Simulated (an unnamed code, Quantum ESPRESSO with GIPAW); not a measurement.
## Geometry and NMR shieldings of Cs2ZrF6

Shieldings are sensitive to bond lengths. How much do they change when the atoms of Cs2ZrF6 are relaxed?

Program: Quantum ESPRESSO with GIPAW 8.0dev (patched build). Level of theory: DFT, PBEsol, plane-wave PAW (pslibrary 1.0.0 recipes), relaxation. Results are calculated unless marked as measured.

### 1. The starting structure

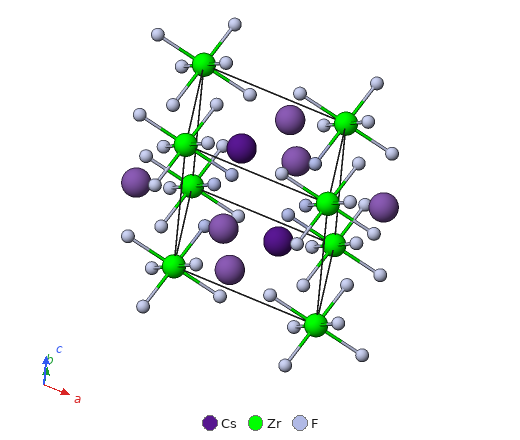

Start, viewed from a free direction; caesium purple, zirconium green, fluorine light blue. Some periodic images of atoms are drawn too.

Coordinates:

```cif
data_structure
_symmetry_space_group_name_H-M 'P 1'
_symmetry_Int_Tables_number 1
_cell_length_a 6.4100
_cell_length_b 6.4100
_cell_length_c 5.0100
_cell_angle_alpha 90.000
_cell_angle_beta 90.000
_cell_angle_gamma 120.000
_cell_volume 178.27
loop_
_atom_site_label
_atom_site_type_symbol
_atom_site_fract_x
_atom_site_fract_y
_atom_site_fract_z
_atom_site_occupancy
Cs1 Cs 0.66667 0.33333 0.30800 1
Cs2 Cs 0.33333 0.66667 0.69200 1
Zr3 Zr 0.00000 0.00000 0.00000 1
F4 F 0.84000 0.68000 0.80200 1
F5 F 0.32000 0.16000 0.80200 1
F6 F 0.84000 0.16000 0.80200 1
F7 F 0.68000 0.84000 0.19800 1
F8 F 0.16000 0.32000 0.19800 1
F9 F 0.16000 0.84000 0.19800 1
```

### 2. Relaxing the atoms

The atoms that the input leaves free are moved downhill until their forces fall under the threshold; the cell stays fixed.

Input file relax.in:

```
&control
  calculation = 'relax'
  prefix = 'x'
  outdir = './tmp/'
  pseudo_dir = './'
  nstep = 50
  forc_conv_thr = 6.0d-04
  etot_conv_thr = 1.0d-05
/
&system
  ibrav = 0
  nat = 9
  ntyp = 3
  ecutwfc = 50
  ecutrho = 330
  nbnd = 36
/
&electrons
  conv_thr = 1.0d-08
  mixing_beta = 0.7
  electron_maxstep = 100
/
&ions
/
ATOMIC_SPECIES
  Cs 132.905 Cs.pbesol-spnd-kjpaw_psl.1.0.0-gipaw.UPF
  Zr 91.224 Zr.pbesol-spn-kjpaw_psl.1.0.0-gipaw.UPF
  F 18.998 F.pbesol-n-kjpaw_psl.1.0.0-gipaw.UPF
CELL_PARAMETERS angstrom
  6.41000000 0.00000000 0.00000000
  -3.20500000 5.55122284 0.00000000
  0.00000000 0.00000000 5.01000000
ATOMIC_POSITIONS crystal
  Cs 0.66666667 0.33333333 0.30800000
  Cs 0.33333333 0.66666667 0.69200000
  Zr 0.00000000 0.00000000 0.00000000
  F 0.84000000 0.68000000 0.80200000
  F 0.32000000 0.16000000 0.80200000
  F 0.84000000 0.16000000 0.80200000
  F 0.68000000 0.84000000 0.19800000
  F 0.16000000 0.32000000 0.19800000
  F 0.16000000 0.84000000 0.19800000
K_POINTS automatic
  2 2 3 0 0 0
```

Command:

```bash
$ mpirun -np 4 pw.x -nk 4 -in relax.in > relax.out
```

Output:

```text
using ibrav=0 with symmetry is DISCOURAGED, use correct ibrav instead

     bravais-lattice index     =            0
     lattice parameter (alat)  =      12.1131  a.u.
     unit-cell volume          =    1203.0426 (a.u.)^3
     number of atoms/cell      =            9
     number of atomic types    =            3
     number of electrons       =        72.00
     number of Kohn-Sham states=           36
     kinetic-energy cutoff     =      50.0000  Ry
     charge density cutoff     =     330.0000  Ry
     scf convergence threshold =      1.0E-08
     mixing beta               =       0.7000
     number of iterations used =            8  plain     mixing
     energy convergence thresh.=      1.0E-05
     force convergence thresh. =      6.0E-04
     Exchange-correlation= SLA-PW-PSX-PSC
                           (   1   4  10   8   0   0   0)
     nstep                     =           50

     celldm(1)=  12.113144  celldm(2)=   0.000000  celldm(3)=   0.000000
     celldm(4)=   0.000000  celldm(5)=   0.000000  celldm(6)=   0.000000

     crystal axes: (cart. coord. in units of alat)
               a(1) = (   1.000000   0.000000   0.000000 )
               a(2) = (  -0.500000   0.866025   0.000000 )
               a(3) = (   0.000000   0.000000   0.781591 )

     reciprocal axes: (cart. coord. in units 2 pi/alat)
               b(1) = (  1.000000  0.577350 -0.000000 )
               b(2) = (  0.000000  1.154701  0.000000 )
               b(3) = (  0.000000 -0.000000  1.279441 )

     PseudoPot. # 1 for Cs read from file:
     ./Cs.pbesol-spnd-kjpaw_psl.1.0.0-gipaw.UPF

     PseudoPot. # 2 for Zr read from file:
     ./Zr.pbesol-spn-kjpaw_psl.1.0.0-gipaw.UPF

     PseudoPot. # 3 for F  read from file:
     ./F.pbesol-n-kjpaw_psl.1.0.0-gipaw.UPF

     atomic species   valence    mass     pseudopotential
     Cs                9.00   132.90500     Cs( 1.00)
     Zr               12.00    91.22400     Zr( 1.00)
     F                 7.00    18.99800     F ( 1.00)

     12 Sym. Ops., with inversion, found

   Cartesian axes

     site n.     atom                  positions (alat units)
         1        Cs     tau(   1) = (   0.5000000   0.2886751   0.2407301  )
         2        Cs     tau(   2) = (  -0.0000000   0.5773503   0.5408612  )
         3        Zr     tau(   3) = (   0.0000000   0.0000000   0.0000000  )
         4        F      tau(   4) = (   0.5000000   0.5888973   0.6268362  )
         5        F      tau(   5) = (   0.2400000   0.1385641   0.6268362  )
         6        F      tau(   6) = (   0.7600000   0.1385641   0.6268362  )
         7        F      tau(   7) = (   0.2600000   0.7274613   0.1547551  )
         8        F      tau(   8) = (   0.0000000   0.2771281   0.1547551  )
         9        F      tau(   9) = (  -0.2600000   0.7274613   0.1547551  )

     number of k points=     4
                       cart. coord. in units 2pi/alat
        k(    1) = (   0.0000000   0.0000000   0.0000000), wk =   0.1666667
        k(    2) = (   0.0000000   0.0000000   0.4264804), wk =   0.3333333
        k(    3) = (   0.0000000  -0.5773503   0.0000000), wk =   0.5000000
        k(    4) = (   0.0000000  -0.5773503   0.4264804), wk =   1.0000000

     Dense  grid:   121861 G-vectors     FFT dimensions: (  72,  72,  60)

     Smooth grid:    57535 G-vectors     FFT dimensions: (  60,  60,  45)

     Check: negative core charge=   -0.000002

     Initial potential from superposition of free atoms

     starting charge      71.9200, renormalised to      72.0000
     Starting wfcs are   47 randomized atomic wfcs

     Self-consistent Calculation

     iteration #  1     ecut=    50.00 Ry     beta= 0.70
     Davidson diagonalization with overlap
     ethr =  1.00E-02,  avg # of iterations =  1.0

     total energy              =   -1475.18609532 Ry
     estimated scf accuracy    <       1.35958587 Ry

     iteration #  2     ecut=    50.00 Ry     beta= 0.70
     Davidson diagonalization with overlap
     ethr =  1.89E-03,  avg # of iterations =  5.0

     total energy              =   -1475.31019391 Ry
     estimated scf accuracy    <       2.93435258 Ry

     iteration #  3     ecut=    50.00 Ry     beta= 0.70
     Davidson diagonalization with overlap
     ethr =  1.89E-03,  avg # of iterations =  4.0

     total energy              =   -1475.88927366 Ry
     estimated scf accuracy    <       0.03501943 Ry

     iteration #  4     ecut=    50.00 Ry     beta= 0.70
     Davidson diagonalization with overlap
     ethr =  4.86E-05,  avg # of iterations =  3.5

     total energy              =   -1475.89441119 Ry
     estimated scf accuracy    <       0.00643223 Ry

     iteration #  5     ecut=    50.00 Ry     beta= 0.70
     Davidson diagonalization with overlap
     ethr =  8.93E-06,  avg # of iterations =  4.0

     total energy              =   -1475.89595816 Ry
     estimated scf accuracy    <       0.00045213 Ry

     iteration #  6     ecut=    50.00 Ry     beta= 0.70
     Davidson diagonalization with overlap
     ethr =  6.28E-07,  avg # of iterations =  4.0

     total energy              =   -1475.89605232 Ry
     estimated scf accuracy    <       0.00000539 Ry

     iteration #  7     ecut=    50.00 Ry     beta= 0.70
     Davidson diagonalization with overlap
[...]
End of self-consistent calculation
     [one-electron energies left out]

!    total energy              =   -1475.91415305 Ry
     total all-electron energy =    -39525.380847 Ry
[...]
The total energy is the sum of the following terms:
     one-electron contribution =    -251.06121924 Ry
     hartree contribution      =     165.42612407 Ry
     xc contribution           =    -116.84050667 Ry
     ewald contribution        =    -289.68362260 Ry
     one-center paw contrib.   =    -983.75492860 Ry

     convergence has been achieved in   6 iterations

     Forces acting on atoms (cartesian axes, Ry/au):

[...]
Total force =     0.005645     Total SCF correction =     0.000020
     Energy error            =      6.5E-05 Ry
     Gradient error          =      2.0E-03 Ry/Bohr

     number of scf cycles    =   8
     number of bfgs steps    =   7

     energy             old  =   -1475.9140881861 Ry
     energy             new  =   -1475.9141530525 Ry

     CASE: energy            _new < energy            _old

     new trust radius        =       0.0049834021 bohr
     new conv_thr            =       0.0000000003 Ry

ATOMIC_POSITIONS (crystal)
[...]
XML data file
     NEW-OLD atomic charge density approx. for the potential

     Check: negative core charge=   -0.000002

     Self-consistent Calculation

[...]
Threshold (ethr) on eigenvalues was too large:
     Diagonalizing with lowered threshold

[...]
total energy              =   -1475.91418877 Ry
[...]
End of self-consistent calculation
     [one-electron energies left out]

!    total energy              =   -1475.91418877 Ry
     total all-electron energy =    -39525.380883 Ry
[...]
The total energy is the sum of the following terms:
     one-electron contribution =    -250.37021173 Ry
     hartree contribution      =     165.07256928 Ry
     xc contribution           =    -116.83196014 Ry
     ewald contribution        =    -290.03009751 Ry
     one-center paw contrib.   =    -983.75448866 Ry

     convergence has been achieved in   6 iterations

     Forces acting on atoms (cartesian axes, Ry/au):

[...]
Total force =     0.000318     Total SCF correction =     0.000006
     Energy error            =      3.6E-05 Ry
     Gradient error          =      1.3E-04 Ry/Bohr

     number of scf cycles    =   9
     number of bfgs steps    =   8

     energy             old  =   -1475.9141530525 Ry
     energy             new  =   -1475.9141887714 Ry

     CASE: energy            _new < energy            _old

     new trust radius        =       0.0007109227 bohr
     new conv_thr            =            1.0E-10 Ry

ATOMIC_POSITIONS (crystal)
[...]
XML data file
     NEW-OLD atomic charge density approx. for the potential

     Check: negative core charge=   -0.000002

     Self-consistent Calculation

     iteration #  1     ecut=    50.00 Ry     beta= 0.70
[...]
Threshold (ethr) on eigenvalues was too large:
     Diagonalizing with lowered threshold

     Davidson diagonalization with overlap
     ethr =  2.09E-10,  avg # of iterations =  5.0

     total energy              =   -1475.91418890 Ry
     estimated scf accuracy    <       0.00000029 Ry

     iteration #  2     ecut=    50.00 Ry     beta= 0.70
     Davidson diagonalization with overlap
     ethr =  4.03E-10,  avg # of iterations =  4.0

     total energy              =   -1475.91418896 Ry
     estimated scf accuracy    <       0.00000009 Ry

     iteration #  3     ecut=    50.00 Ry     beta= 0.70
     Davidson diagonalization with overlap
     ethr =  1.29E-10,  avg # of iterations =  4.0

     total energy              =   -1475.91418899 Ry
     estimated scf accuracy    <       0.00000002 Ry

     iteration #  4     ecut=    50.00 Ry     beta= 0.70
     Davidson diagonalization with overlap
     ethr =  2.65E-11,  avg # of iterations =  3.0

     total energy              =   -1475.91418899 Ry
     estimated scf accuracy    <          2.7E-10 Ry

     iteration #  5     ecut=    50.00 Ry     beta= 0.70
     Davidson diagonalization with overlap
     ethr =  3.80E-13,  avg # of iterations =  5.5

     End of self-consistent calculation
     [one-electron energies left out]

!    total energy              =   -1475.91418899 Ry
     total all-electron energy =    -39525.380883 Ry
     estimated scf accuracy    <          5.0E-11 Ry

     The total energy is the sum of the following terms:
     one-electron contribution =    -250.32479506 Ry
     hartree contribution      =     165.04935780 Ry
     xc contribution           =    -116.83151999 Ry
     ewald contribution        =    -290.05276577 Ry
     one-center paw contrib.   =    -983.75446598 Ry

     convergence has been achieved in   5 iterations

     Forces acting on atoms (cartesian axes, Ry/au):

[...]
atom    5 type  3   force =     0.00000660    0.00000381    0.00000017
     atom    6 type  3   force =    -0.00000660    0.00000381    0.00000017
     atom    7 type  3   force =    -0.00000660   -0.00000381   -0.00000017
     atom    8 type  3   force =     0.00000000    0.00000762   -0.00000017
     atom    9 type  3   force =     0.00000660   -0.00000381   -0.00000017

     Total force =     0.000019     Total SCF correction =     0.000022
     SCF correction compared to forces is large: reduce conv_thr to get better values
     Energy error            =      2.2E-07 Ry
     Gradient error          =      7.6E-06 Ry/Bohr

     bfgs converged in  10 scf cycles and   9 bfgs steps
     (criteria: energy <  1.0E-05 Ry, force <  6.0E-04 Ry/Bohr)

     End of BFGS Geometry Optimization

     Final energy             =   -1475.9141889919 Ry

     File ./tmp/x.bfgs deleted, as requested
Begin final coordinates

ATOMIC_POSITIONS (crystal)
[...]
F                0.3036151214        0.1518075607        0.7786627388
F                0.8481924393        0.1518075607        0.7786627388
F                0.6963848786        0.8481924393        0.2213372612
F                0.1518075607        0.3036151214        0.2213372612
F                0.1518075607        0.8481924393        0.2213372612
End final coordinates

     XML data file, charge density, pseudopotentials, collected wavefunctions

   JOB DONE.
```

The job ended after 2.5 min (4 MPI ranks of Arm Neoverse V1, shared host; peak memory 0.96 GiB; 10 min of CPU time).

The steps of the relaxation:

| step | energy less that of the first step (eV) | largest force (eV/Å) |
| --- | --- | --- |
| 1 | 0.0000 | 0.5864 |
| 2 | -0.0397 | 0.5138 |
| 3 | -0.0781 | 0.4532 |
| 4 | -0.1273 | 0.3797 |
| 5 | -0.1842 | 0.2888 |
| 6 | -0.2343 | 0.1777 |
| 7 | -0.2453 | 0.1006 |
| 8 | -0.2462 | 0.0593 |
| 9 | -0.2467 | 0.0033 |
| 10 | -0.2467 | 0.0002 |

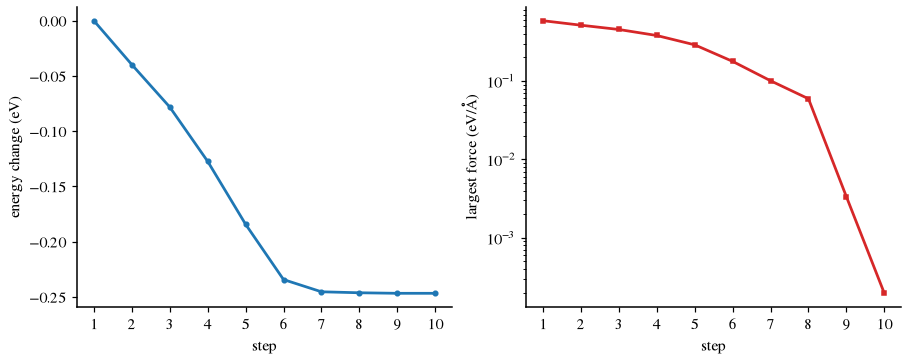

Energy and largest force along the relaxation.

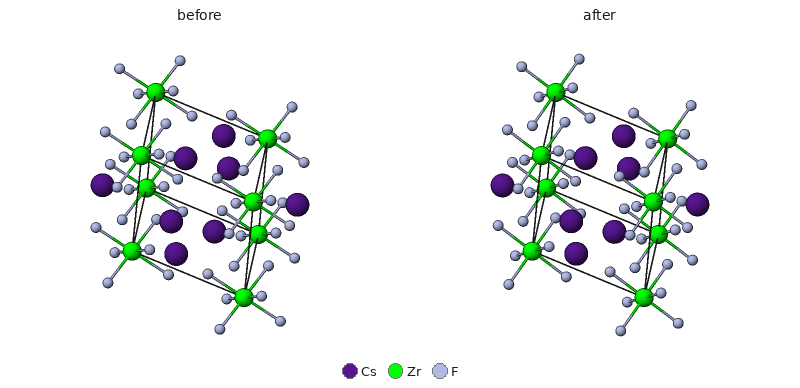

The structure before and after the relaxation, drawn at the same scale.

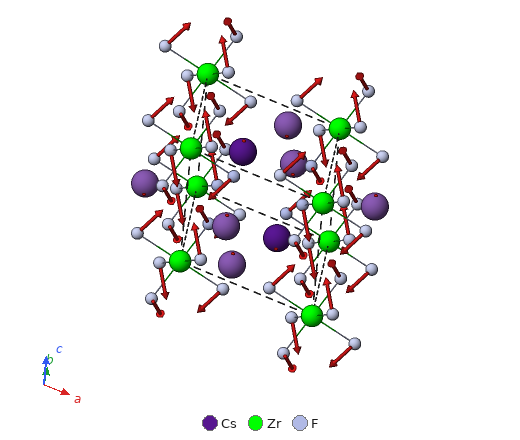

Displacements in the relaxation, exaggerated; the longest in the cell stands for 0.15 Å. Some periodic images of atoms are drawn too.

The atoms that moved most (Å):

```
atom      dx      dy      dz  length
  F8   0.000  -0.091   0.117   0.148
  F4   0.000   0.091  -0.117   0.148
  F6   0.079  -0.045  -0.117   0.148
  F5  -0.079  -0.045  -0.117   0.148
  F9  -0.079   0.045   0.117   0.148
  F7   0.079   0.045   0.117   0.148
 Cs2   0.000   0.000   0.013   0.013
 Cs1   0.000   0.000  -0.013   0.013
```

The relaxed structure:

```xyz
9
Lattice="6.4100 0.0000 0.0000 -3.2050 5.5512 0.0000 0.0000 0.0000 5.0100" Properties=species:S:1:pos:R:3 pbc="T T T"
Cs    3.2050    1.8504    1.5302
Cs    0.0000    3.7008    3.4798
Zr    0.0000    0.0000    0.0000
F     3.2050    3.8658    3.9011
F     1.4596    0.8427    3.9011
F     4.9504    0.8427    3.9011
F     1.7454    4.7085    1.1089
F     0.0000    1.6854    1.1089
F    -1.7454    4.7085    1.1089
```

The relaxation ends 27 meV an atom lower, with a largest force of 2.0e-4 eV/Å.

### 3. Shieldings on the relaxed structure

The current that a uniform magnetic field induces gives the shielding at each nucleus.

pw.x and gipaw.x (a patched development version of Quantum ESPRESSO), PBEsol, 55 Ry, mesh 3×3×3.

Input file nmr.in:

```
&inputgipaw
  job = 'nmr'
  prefix = 'x'
  tmp_dir = './tmp/'
  restart_mode = 'from_scratch'
  verbosity = 'low'
  q_gipaw = 0.01
  spline_ps = .true.
  conv_threshold = 1.0d-11
  use_nmr_macroscopic_shape = .false.
  pawproj(1) = .true.
  pawproj(2) = .true.
  pawproj(3) = .true.
/
```

Command:

```bash
$ mpirun -np 4 gipaw.x -in nmr.in > nmr.out
```

Output:

```text
[banner, memory and clock lines left out]
[a note of our patched build left out]

     Parallelizing q-star over 1 images

     IMPORTANT: XC functional enforced from input :
     Exchange-correlation= PBESOL
                           (   1   4  10   8   0   0   0)
     Any further DFT definition will be discarded
     Please, verify this is what you really want

     Check: negative core charge=   -0.000002
[...]
projs nearly linearly dependent: l=0  n1,n2= 1, 2  s=  0.99599683
[...]
projs nearly linearly dependent: l=0  n1,n2= 1, 2  s=  0.99376748
[...]
WARNING: some symmetry operations do not permute x, y and z, so the susceptibility and the shape term are
     wrong: all shieldings move alike (in wurtzite BN nosym gave 13 and 6 ppm more at 3 and 6 points an axis).
     Run pw.x with nosym, and raise the mesh until the susceptibility stays

     alpha_pv=     91.2566 eV

     spline_ps is .false., expect some extrapolation errors

     q-space interpolation up to    66.00 Rydberg

     GIPAW job: nmr
[...]
(adopting the Simpson convention for anisotropy and asymmetry)-----------

     Atom  1  Cs  pos: (  0.500000  0.288675  0.238725)  Total sigma:        5627.94
[...]
Cs      1    anisotropy:    -25.88    eta:    0.0000
[...]
Atom  2  Cs  pos: ( -0.000000  0.577350  0.542866)  Total sigma:        5627.94
[...]
Atom  3  Zr  pos: (  0.000000  0.000000  0.000000)  Total sigma:        1751.18
[...]
Zr      3    anisotropy:    -85.24    eta:    0.0000
[...]
Atom  4  F   pos: (  0.500000  0.603087  0.608596)  Total sigma:          94.52
[...]
F       4    anisotropy:    315.04    eta:    0.0034
[...]
Atom  5  F   pos: (  0.227711  0.131469  0.608596)  Total sigma:          94.52
[...]
Atom  6  F   pos: (  0.772289  0.131469  0.608596)  Total sigma:          94.52
[...]
Atom  7  F   pos: (  0.272289  0.734556  0.172995)  Total sigma:          94.52
[...]
Atom  8  F   pos: (  0.000000  0.262938  0.172995)  Total sigma:          94.52
[...]
Atom  9  F   pos: ( -0.272289  0.734556  0.172995)  Total sigma:          94.52
[...]
```

Elapsed: 5.2 min, on 4 MPI ranks; peak memory 0.58 GiB; 21 min of CPU time.

Before and after:

```csv
site,atom no.,mean bond before (Å),after (Å),σ_iso before (ppm),after (ppm)
Cs,1,3.206,3.226,5621.1,5627.9
Zr,3,2.035,2.018,1730.7,1751.2
F,4,2.972,2.985,80.9,94.5
```

### 4. What came out

```yaml
sigma_iso_of_cs: 5628 ppm
sigma_iso_of_zr: 1751 ppm
sigma_iso_of_f: 94.5 ppm
```

**Reading.** The largest change of shielding is +20.5 ppm, on Zr. The largest move of an atom is 0.148 Å in the cell's frame. Spin-orbit coupling is missing, which matters for Cs; it can also move field gradients at such atoms, by some per cent and up to a factor of two. The scalar-relativistic files are used with non-relativistic response operators, which weighs most on the heavy atoms' own shieldings. This build of gipaw.x prints that it is not audited and that its numbers are no references by themselves. The session's other runs are not shown; 0 of its 12 runs failed.

[Banner, clock, file and message-heading lines were taken out of the pw.x and gipaw.x logs.]

[Logs are printed without paths, hosts, clocks, repeated set-up lines and the standing remarks that a program may print on its own settings, such as how far it seeks lower states.]

[Hosts, paths, dates, database ids (printed as entryN), source tags and the programs' standing remarks are cut or masked in the printed files.]
